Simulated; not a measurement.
# EuRhSi₃: which moments are parallel?

EuRhSi₃, tetragonal, space group I4mm (No. 107). Collinear spins, LDA+U. Red arrows stand for moments up, blue ones for moments down; the arrows' direction in space is only a way to draw them. Other atoms are drawn small. Thin lines mark a cell that repeats in the calculation.

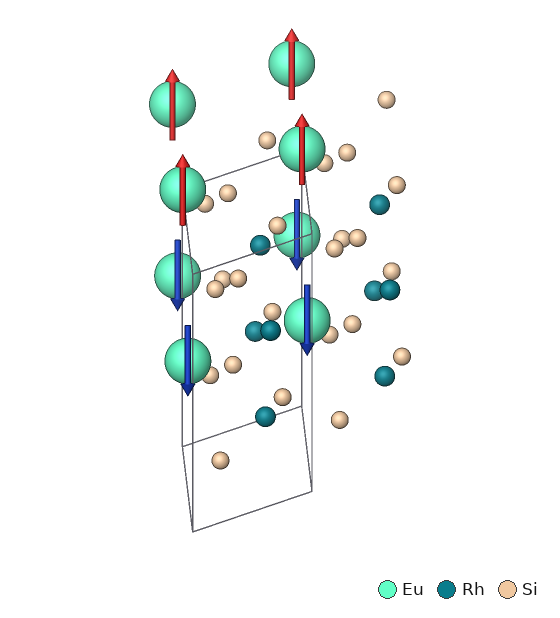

The Eu atoms carry 6.83 μB each, as the program attributes them to the atoms. Counted once each, as many moments point up as down, so the order is antiferromagnetic; the picture shows some atoms more than once. Seen from any one Eu atom, of the 4 Eu at 4.21 Å, 2 are parallel and 2 antiparallel; of the 8 Eu at 5.77 Å, 4 are parallel and 4 antiparallel; all four Eu at 5.96 Å are antiparallel. One run doesn't tell whether another order has a lower energy.

Run time: 2.4 min on 4 threads of Intel Xeon at 2.70GHz, shared host (SCF, LDA+U, spin-polarised, EuSi3Rh, 10 atoms, k-mesh 12×6×12, cutoff 420 eV).
